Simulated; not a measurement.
**BP: a line through an energy map**

One line of a two-coordinate grid on BP (P6_3mc, No. 186; 4 atoms in the cell): strain +e along z and -e/2 along x and y is varied, at amplitude of mode 4 (215 cm⁻¹) = −0.208 Å.

Computed with an electronic-structure code (DFT PBE, scalar-relativistic, plane waves, PAW, unless a step's input says otherwise).

1 further run of the same task is left out (set aside as unsound or not needed).

## Step 1: The starting structure

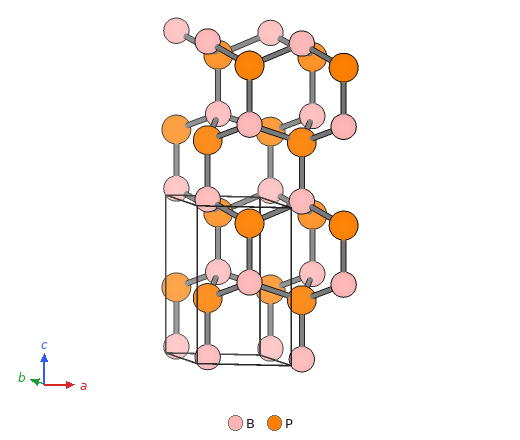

The starting structure, seen slightly off an axis (boron pink, phosphorus orange). 2×2×2 cells are drawn. Atoms on the faces are drawn again on the opposite ones.

As a file:

```cif
data_structure
_symmetry_space_group_name_H-M 'P6_3mc'
_symmetry_Int_Tables_number 186
_cell_length_a 3.1998
_cell_length_b 3.1998
_cell_length_c 5.3056
_cell_angle_alpha 90.000
_cell_angle_beta 90.000
_cell_angle_gamma 120.000
_cell_volume 47.04
loop_
_atom_site_label
_atom_site_type_symbol
_atom_site_symmetry_multiplicity
_atom_site_Wyckoff_symbol
_atom_site_fract_x
_atom_site_fract_y
_atom_site_fract_z
_atom_site_occupancy
B1 B 2 b 0.66667 0.33333 0.50038 1
P1 P 2 b 0.66667 0.33333 0.87462 1
```

It goes back to an entry of the Materials Project, which need not be the stable form.

It is the result of an earlier relaxation at this level (volume 11.76 Å³/atom; gap on the mesh: 1.08 eV).

## Step 2: Plan of the line

The energy is mapped over a normal mode and a strain (zone-centre modes of the cell shown) (x along [1 0 0], y along [1 2 0], z along [0 0 1] of the conventional cell).

The axes are (1) amplitude of mode 4 (215 cm⁻¹), largest displacement in the unstrained cell: 7 values from −0.208 Å; (2) strain +e along z and -e/2 along x and y: 7 values from −7.00 %.

Nothing else is relaxed (the pattern is fixed in fractional coordinates). Energies count from the relaxed high-symmetry cell. Points are written as (first, second).

The modes come from a phonon run on the reference cell, made beforehand.

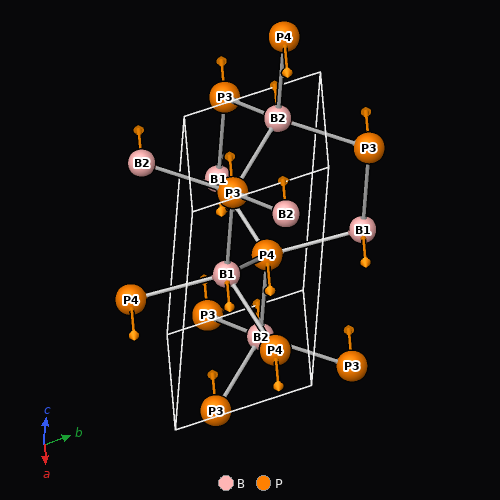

The reference structure; orange arrows give the pattern of the mode.

The patterns, per unit of each coordinate (Å):

```
atom      x1     y1     z1
  B1   0.941  0.000  0.000
  B2  -0.941  0.000  0.000
  P3  -1.000  0.000  0.000
  P4   1.000  0.000  0.000
```

## Step 3: The run at (−0.208 Å, −7.00 %)

input.yaml reads:

```yaml
crystal:
  lattice:
    - [3.3117503164, 0.0, 0.0]
    - [-1.6558751582, 2.868059905, 0.0]
    - [0.0, 0.0, 4.9341780497]
  atoms:
    - { symbol: B, position: [0.6055069694, 0.3333333333, 0.5003782292] }
    - { symbol: B, position: [0.3944930306, 0.6666666667, 0.0003782292] }
    - { symbol: P, position: [0.7316715672, 0.3333333333, 0.8746217708] }
    - { symbol: P, position: [0.2683284328, 0.6666666667, 0.3746217708] }
basis:
  ecutwfc: 520.0
kpoints:
  mp_grid: { grid: [12, 12, 6] }
hamiltonian:
  xc: pbe
  pseudopotentials: { kind: paw }
scf:
  occupations: { method: gaussian, width: 0.05 }
output:
  forces: true
  stress: true
  eigenvalues: true
  write_density: true
  write_potential: true
  elf: true
  volumetric_format: npy
```

The run is started by

```bash
dft run input.yaml --threads 1 --pin off --max-ram 2048MiB --backend cpu --events-out ev --progress --plain --runs-dir out
```

Output:

```text
Warning: RAYON_NUM_THREADS=1 ignored (pool sized by the plan → 1); use --threads N
Engine: dft, aarch64-unknown-linux-gnu
Pseudopotentials: kind: paw
Pseudopotential: B, paw, valence charge 3, recommended cutoff 420 eV (normal), B.paw
Pseudopotential: P, paw, valence charge 5, recommended cutoff 420 eV (normal), P.paw
Functional definition: PBE
  parameter kappa = 0.804
  parameter beta = 0.06672455060314922
  exchange = pbe_x(kappa = kappa, mu = beta*pi^2/3)
  correlation = pbe_c(beta = beta)
Crystal: 4 atoms, lattice volume = 46.866 Å³
Basis set: ecut = 520 eV, 1267 PW (Γ), exchange–correlation on 50×50×80 points (8 copies of the dense FFT grid, shifted against one another)
Bands: 12, of which v1, the nominal top of the filled ones, is band 8 counted from 1 (7 counted from 0)
Symmetry: 2 space group operations
Space group: P21 (ITA 4), of the structure as read, at distance tolerance 3.6e-5 Å
k-points: 296 of 864 (time reversal used)
Non-local potential: B, projectors of the file, l = 0: 2, l = 1: 2, l = 2: 1
Non-local potential: P, projectors of the file, l = 0: 2, l = 1: 2, l = 2: 2
PAW form: soft (Blöchl's): semilocal exchange-correlation on the pseudo side does not see the compensation charge
PAW one-centre angular grid: B, 110 points (default); XC on 64 Gauss nodes
PAW one-centre angular grid: P, 110 points (default); XC on 64 Gauss nodes
Initial density: superposition of atomic densities (neutral atoms: chi_scale 0, normalization atom), corrected by the library's trained network
Initial wavefunctions: pseudopotential atomic-orbital guess
Functional: x = pbe(κ = 0.804, μ = 0.2195149727645171), c = pbe(β = 0.06672455060314922)
SCF iter   1: F=—  HF=-1824.089621 eV  |F-HF|=—  |Δ(HF+E_count)|=         —  Δρ=2.49e-3  dr2=2.23e-3  ethr=1.77e-3  ⟨swp⟩=6.2  Hψ=26450  notcnv=0
preconditioner: auto → none  [insulator: Δε(μ)=0.735 eV  Ē_g=10.527 eV  σ=0.050 eV  W_gap=1.00  n_scr=8 (ndim 8)  ℏωp=21.7 eV  f_vac=0.000  D(μ)=0.00/eV (n_scr^D=0)  ε∞_Penn≈5.2]
SCF iter   2: F=—  HF=-1824.089828 eV  |F-HF|=—  |Δ(HF+E_count)|=   2.07e-4  Δρ=1.03e-3  dr2=3.00e-4  ethr=1.39e-5  ⟨swp⟩=2.6  Hψ=8287  notcnv=0
SCF iter   3: F=—  HF=-1824.089936 eV  |F-HF|=—  |Δ(HF+E_count)|=   1.08e-4  Δρ=3.68e-4  dr2=6.00e-5  ethr=1.88e-6  ⟨swp⟩=2.0  Hψ=5503  notcnv=0
SCF iter   4: F=—  HF=-1824.089935 eV  |F-HF|=—  |Δ(HF+E_count)|=   1.31e-6  Δρ=1.20e-4  dr2=2.50e-6  ethr=3.75e-7  ⟨swp⟩=2.7  Hψ=5694  notcnv=0
SCF iter   5: F=—  HF=-1824.089939 eV  |F-HF|=—  |Δ(HF+E_count)|=   4.11e-6  Δρ=1.95e-5  dr2=1.53e-7  ethr=1.56e-8  ⟨swp⟩=2.0  Hψ=5735  notcnv=0
SCF iter   6: F=-1824.089939 eV  HF=-1824.089939 eV  |F-HF|=1.53e-10  |Δ(HF+E_count)|=   2.76e-8  Δρ=2.71e-6  dr2=2.63e-9  ethr=6.25e-10  ⟨swp⟩=9.7  Hψ=26565  notcnv=0
SCF 1 converged in 6 iterations: F = -1824.089939 eV  dr2 = 2.63e-9
SCF converged after 6 iterations
Free energy (F): -1824.089939 eV
Harris-Foulkes:  -1824.089939 eV  (|F-HF|=1.53e-10)
Internal energy: -1824.089939 eV  (E = F + TS)
E sigma→0 (E₀):  -1824.089939 eV
Fermi energy:    9.784131 eV
--- Per-component energies (eV) ---
  E_band       = 45.002456
  E_kinetic    = 242.574453
  E_local      = -135.977464  (includes V_loc(G=0)·N_el)
  E_nonlocal   = 90.181542
  E_hartree    = 34.600057
  E_xc         = -189.347860
  E_vxc        = -200.600078  (∫ρ·V_xc dr)
  E_paw        = -1295.875962  (= ΣΔE_a)
  E_vpaw       = -20.376004  (= ΣTr[D̂ρ^β])
  E_aug_tail   = -0.000002  (compensation charges beyond the density's cutoff)
  E_ewald      = -570.244702
  E_smearing   = -0.000000  (= −TS)
  E_closure    = 0.000000  (closes the sum)
  Σ components = -1824.089939   (vs F -1824.089939, Δ=0.00e0)
--- Forces (eV/Å), atoms counted from 1 ---
  atom   1  B      0.22903165    -0.06872389    -0.72969161
  atom   2  B     -0.22903165     0.06872389    -0.72969161
  atom   3  P     -0.96728861    -0.11313719     0.72969028
  atom   4  P      0.96728861     0.11313719     0.72969028
  max |Σ_I F_I| component: 2.66e-6 eV/Å
--- Stress (GPa, compression-positive) ---
      -15.325426       0.796807      -0.000000
        0.796806     -12.920668      -0.000000
       -0.000000      -0.000000      32.352589
  P = ⅓ Tr σ = 1.3688 GPa (13.688 kbar)
--- Band table (eV; the first three rows and the last of 296) ---
  k-point 0: bands = ["-6.2382", "-2.0286", "0.2541", "6.6841", "6.9791", "8.7177", "9.3866", "9.4224", "11.3170", "11.8820", "12.3293", "14.2291"]
  k-point 1: bands = ["-6.0925", "-2.8128", "1.2757", "6.7918", "7.0767", "8.5841", "8.7968", "9.1366", "11.4240", "11.9606", "12.4730", "13.7377"]
  k-point 2: bands = ["-5.6575", "-3.9664", "3.1189", "6.8840", "7.2579", "7.6168", "8.1995", "8.5311", "11.6548", "12.3602", "12.8507", "12.8518"]
  k-point 295: bands = ["-2.5176", "-2.5176", "0.7558", "0.7558", "5.7012", "5.7012", "6.8599", "6.8599", "11.1585", "11.1585", "13.3262", "13.3262"]
```

Wall time 56 s (1 thread of Arm Neoverse N1, shared host); peak memory 0.51 GiB.

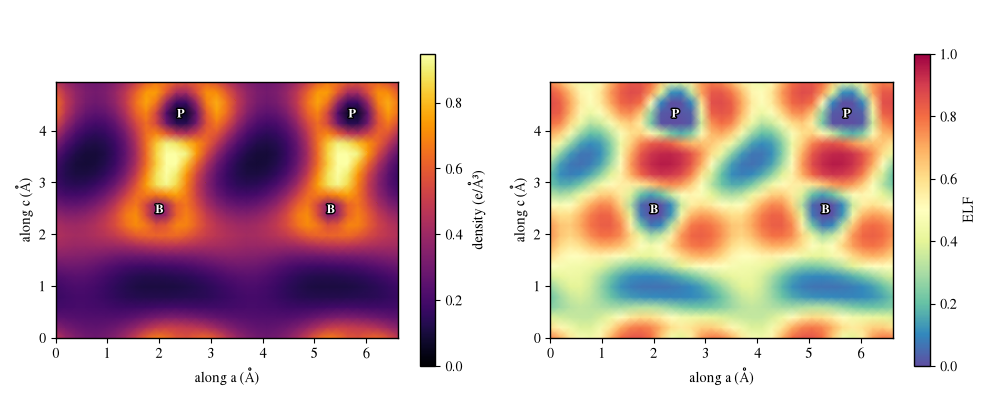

Density (left) and ELF (right) in a lattice plane of the grid's cell (edges 3.31 and 4.93 Å, at 0.333 of the third edge), which holds B and P. Only atoms in the plane are labelled. Both are smooth fields of the valence electrons: close to the nuclei they are not physical.

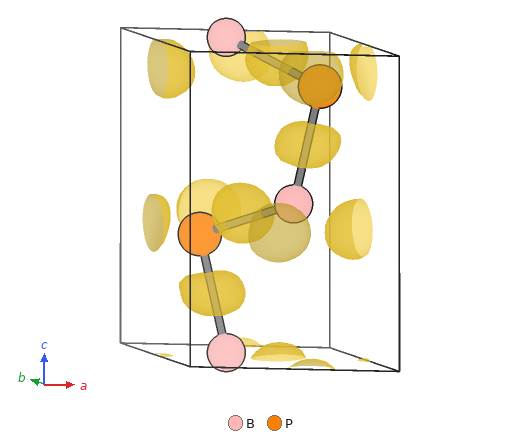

Surface of ELF = 0.85, drawn in one cell.

The highest ELF values outside the cores: 0.96 on the B–P line, 0.9 Å from B.

Energy on the map's scale: 0.76 eV.

## Step 4: Point (−0.208 Å, −4.67 %)

Edit input.yaml of step 3 so:

```diff
@@ -2,5 +2,5 @@
   lattice:
-    - [3.3117503164, 0.0, 0.0]
-    - [-1.6558751582, 2.868059905, 0.0]
-    - [0.0, 0.0, 4.9341780497]
+    - [3.2744731269, 0.0, 0.0]
+    - [-1.6372365634, 2.8357769119, 0.0]
+    - [0.0, 0.0, 5.0577977794]
   atoms:
@@ -23,5 +23 @@
   eigenvalues: true
-  write_density: true
-  write_potential: true
-  elf: true
-  volumetric_format: npy
```

The run is started by

```bash
dft run input.yaml --threads 1 --pin off --max-ram 2048MiB --backend cpu --events-out ev --progress --plain --runs-dir out
```

Output:

```text
Warning: RAYON_NUM_THREADS=1 ignored (pool sized by the plan → 1); use --threads N
Engine: dft, aarch64-unknown-linux-gnu
Pseudopotentials: kind: paw
Pseudopotential: B, paw, valence charge 3, recommended cutoff 420 eV (normal), B.paw
Pseudopotential: P, paw, valence charge 5, recommended cutoff 420 eV (normal), P.paw
Functional definition: PBE
  parameter kappa = 0.804
  parameter beta = 0.06672455060314922
  exchange = pbe_x(kappa = kappa, mu = beta*pi^2/3)
  correlation = pbe_c(beta = beta)
Crystal: 4 atoms, lattice volume = 46.965 Å³
Basis set: ecut = 520 eV, 1243 PW (Γ), exchange–correlation on 50×50×80 points (8 copies of the dense FFT grid, shifted against one another)
Bands: 12, of which v1, the nominal top of the filled ones, is band 8 counted from 1 (7 counted from 0)
Symmetry: 2 space group operations
Space group: P21 (ITA 4), of the structure as read, at distance tolerance 3.6e-5 Å
k-points: 296 of 864 (time reversal used)
Non-local potential: B, projectors of the file, l = 0: 2, l = 1: 2, l = 2: 1
Non-local potential: P, projectors of the file, l = 0: 2, l = 1: 2, l = 2: 2
PAW form: soft (Blöchl's): semilocal exchange-correlation on the pseudo side does not see the compensation charge
PAW one-centre angular grid: B, 110 points (default); XC on 64 Gauss nodes
PAW one-centre angular grid: P, 110 points (default); XC on 64 Gauss nodes
Initial density: superposition of atomic densities (neutral atoms: chi_scale 0, normalization atom), corrected by the library's trained network
Initial wavefunctions: pseudopotential atomic-orbital guess
Functional: x = pbe(κ = 0.804, μ = 0.2195149727645171), c = pbe(β = 0.06672455060314922)
SCF iter   1: F=—  HF=-1824.356145 eV  |F-HF|=—  |Δ(HF+E_count)|=         —  Δρ=2.23e-3  dr2=1.77e-3  ethr=1.77e-3  ⟨swp⟩=6.2  Hψ=26434  notcnv=0
preconditioner: auto → none  [insulator: Δε(μ)=0.917 eV  Ē_g=10.558 eV  σ=0.050 eV  W_gap=1.00  n_scr=8 (ndim 8)  ℏωp=21.7 eV  f_vac=0.000  D(μ)=0.00/eV (n_scr^D=0)  ε∞_Penn≈5.2]
SCF iter   2: F=—  HF=-1824.356350 eV  |F-HF|=—  |Δ(HF+E_count)|=   2.05e-4  Δρ=9.16e-4  dr2=2.36e-4  ethr=1.11e-5  ⟨swp⟩=2.6  Hψ=8405  notcnv=0
SCF iter   3: F=—  HF=-1824.356415 eV  |F-HF|=—  |Δ(HF+E_count)|=   6.49e-5  Δρ=3.45e-4  dr2=4.45e-5  ethr=1.47e-6  ⟨swp⟩=2.0  Hψ=5665  notcnv=0
SCF iter   4: F=—  HF=-1824.356421 eV  |F-HF|=—  |Δ(HF+E_count)|=   6.19e-6  Δρ=1.14e-4  dr2=2.33e-6  ethr=2.78e-7  ⟨swp⟩=2.8  Hψ=5885  notcnv=0
SCF iter   5: F=—  HF=-1824.356425 eV  |F-HF|=—  |Δ(HF+E_count)|=   3.42e-6  Δρ=1.72e-5  dr2=1.34e-7  ethr=1.46e-8  ⟨swp⟩=2.0  Hψ=5808  notcnv=0
SCF iter   6: F=-1824.356425 eV  HF=-1824.356425 eV  |F-HF|=8.25e-10  |Δ(HF+E_count)|=   4.18e-9  Δρ=2.79e-6  dr2=3.35e-9  ethr=6.25e-10  ⟨swp⟩=5.5  Hψ=17813  notcnv=0
SCF 1 converged in 6 iterations: F = -1824.356425 eV  dr2 = 3.35e-9
SCF converged after 6 iterations
Free energy (F): -1824.356425 eV
Harris-Foulkes:  -1824.356425 eV  (|F-HF|=8.25e-10)
Internal energy: -1824.356425 eV  (E = F + TS)
E sigma→0 (E₀):  -1824.356425 eV
Fermi energy:    9.862731 eV
--- Per-component energies (eV) ---
  E_band       = 44.513223
  E_kinetic    = 241.966182
  E_local      = -134.771735  (includes V_loc(G=0)·N_el)
  E_nonlocal   = 90.010736
  E_hartree    = 34.039068
  E_xc         = -189.211505
  E_vxc        = -200.426423  (∫ρ·V_xc dr)
  E_paw        = -1295.839012  (= ΣΔE_a)
  E_vpaw       = -20.343542  (= ΣTr[D̂ρ^β])
  E_aug_tail   = -0.000002  (compensation charges beyond the density's cutoff)
  E_ewald      = -570.550156
  E_smearing   = -0.000000  (= −TS)
  E_closure    = -0.000000  (closes the sum)
  Σ components = -1824.356425   (vs F -1824.356425, Δ=0.00e0)
--- Forces (eV/Å), atoms counted from 1 ---
  atom   1  B      0.32484502    -0.05583011    -0.33756113
  atom   2  B     -0.32484502     0.05583011    -0.33756113
  atom   3  P     -1.05188093    -0.08960638     0.33756067
  atom   4  P      1.05188093     0.08960638     0.33756067
  max |Σ_I F_I| component: 9.21e-7 eV/Å
--- Stress (GPa, compression-positive) ---
      -11.263636       0.739515       0.000000
        0.739515      -8.696120      -0.000000
        0.000000      -0.000000      19.319672
  P = ⅓ Tr σ = -0.2134 GPa (-2.134 kbar)
--- Band table (eV; the first three rows and the last of 296) ---
  k-point 0: bands = ["-6.2291", "-2.3789", "0.2463", "6.9150", "7.1857", "8.7892", "9.3806", "9.3995", "11.6247", "12.1011", "12.5613", "13.8099"]
  k-point 1: bands = ["-6.0914", "-3.0435", "1.1461", "7.0133", "7.2746", "8.6537", "8.6855", "9.1342", "11.7563", "12.1756", "12.6861", "13.5388"]
  k-point 2: bands = ["-5.6809", "-4.0959", "2.8876", "6.8197", "7.3858", "7.6519", "8.2854", "8.5966", "12.0165", "12.5420", "12.9675", "13.0270"]
  k-point 295: bands = ["-2.4542", "-2.4542", "0.7176", "0.7176", "5.7565", "5.7565", "6.6759", "6.6759", "11.2353", "11.2353", "12.9076", "12.9076"]
```

Run time: 41 s. Hardware: 1 thread of Arm Neoverse N1, shared host; peak memory 0.53 GiB.

That is 0.50 eV from the zero.

## Step 5: The run at (−0.208 Å, −2.33 %)

Edit input.yaml of step 4 so:

```diff
@@ -2,5 +2,5 @@
   lattice:
-    - [3.2744731269, 0.0, 0.0]
-    - [-1.6372365634, 2.8357769119, 0.0]
-    - [0.0, 0.0, 5.0577977794]
+    - [3.2370359494, 0.0, 0.0]
+    - [-1.6185179747, 2.8033553651, 0.0]
+    - [0.0, 0.0, 5.1819480658]
   atoms:
@@ -23 +23,5 @@
   eigenvalues: true
+  write_density: true
+  write_potential: true
+  elf: true
+  volumetric_format: npy
```

The run is started by

```bash
dft run input.yaml --threads 1 --pin off --max-ram 2048MiB --backend cpu --events-out ev --progress --plain --runs-dir out
```

Output:

```text
[... 32 lines left out ...]
SCF 1 converged in 6 iterations: F = -1824.504510 eV  dr2 = 3.34e-9
SCF converged after 6 iterations
Free energy (F): -1824.504510 eV
Harris-Foulkes:  -1824.504510 eV  (|F-HF|=1.07e-9)
Internal energy: -1824.504510 eV  (E = F + TS)
E sigma→0 (E₀):  -1824.504510 eV
Fermi energy:    9.861893 eV
--- Per-component energies (eV) ---
  E_band       = 44.170679
  E_kinetic    = 241.655725
  E_local      = -134.189981  (includes V_loc(G=0)·N_el)
  E_nonlocal   = 89.935768
  E_hartree    = 33.717529
  E_xc         = -189.140131
  E_vxc        = -200.334445  (∫ρ·V_xc dr)
  E_paw        = -1295.824815  (= ΣΔE_a)
  E_vpaw       = -20.331310  (= ΣTr[D̂ρ^β])
  E_aug_tail   = -0.000002  (compensation charges beyond the density's cutoff)
  E_ewald      = -570.658604
  E_smearing   = -0.000000  (= −TS)
  E_closure    = -0.000000  (closes the sum)
  Σ components = -1824.504510   (vs F -1824.504510, Δ=0.00e0)
--- Forces (eV/Å), atoms counted from 1 ---
  atom   1  B      0.38578920    -0.04643740    -0.04757156
  atom   2  B     -0.38578920     0.04643740    -0.04757156
  atom   3  P     -1.10385905    -0.07114894     0.04757412
  atom   4  P      1.10385905     0.07114894     0.04757412
  max |Σ_I F_I| component: 5.11e-6 eV/Å
--- Stress (GPa, compression-positive) ---
       -6.739500       0.724632       0.000000
        0.724632      -4.118583       0.000000
        0.000000       0.000000       7.876429
  P = ⅓ Tr σ = -0.9939 GPa (-9.939 kbar)
--- Band table (eV; the first three rows and the last of 296) ---
  k-point 0: bands = ["-6.2253", "-2.7149", "0.2508", "7.1504", "7.3986", "8.8559", "9.3609", "9.3735", "11.9214", "12.3437", "12.8655", "13.2325"]
  k-point 1: bands = ["-6.0954", "-3.2768", "1.0439", "7.2391", "7.4788", "8.5216", "8.7263", "9.1499", "12.0682", "12.4218", "12.9595", "13.3021"]
  k-point 2: bands = ["-5.7087", "-4.2294", "2.6781", "6.6157", "7.5502", "7.7840", "8.3841", "8.6761", "12.3688", "12.7473", "13.1094", "13.2405"]
  k-point 295: bands = ["-2.3905", "-2.3905", "0.6793", "0.6793", "5.8128", "5.8128", "6.5216", "6.5216", "11.3194", "11.3194", "12.5451", "12.5451"]
```

Wall time 56 s (1 thread of Arm Neoverse N1, shared host); peak memory 0.52 GiB.

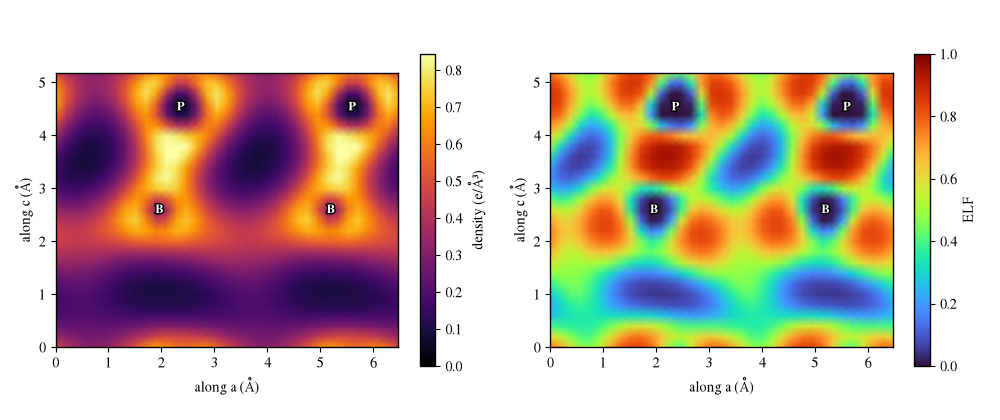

Density (left) and ELF (right) in a lattice plane of the grid's cell (edges 3.24 and 5.18 Å, at 0.333 of the third edge), which holds B and P. Only atoms in the plane are labelled; the density scale stops at 0.84 e/Å³. Both are smooth fields of the valence electrons: close to the nuclei they are not physical.

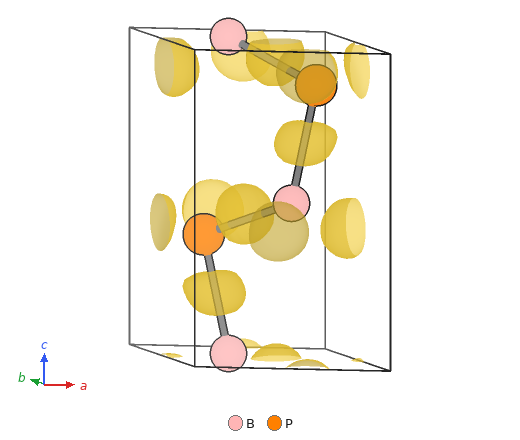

Surface of ELF = 0.85, drawn in one cell.

The highest ELF values outside the cores: 0.95 on the P–B line, 1.0 Å from P.

On the map this point reads 0.35 eV.

(Part 1 of 2 ends here.)
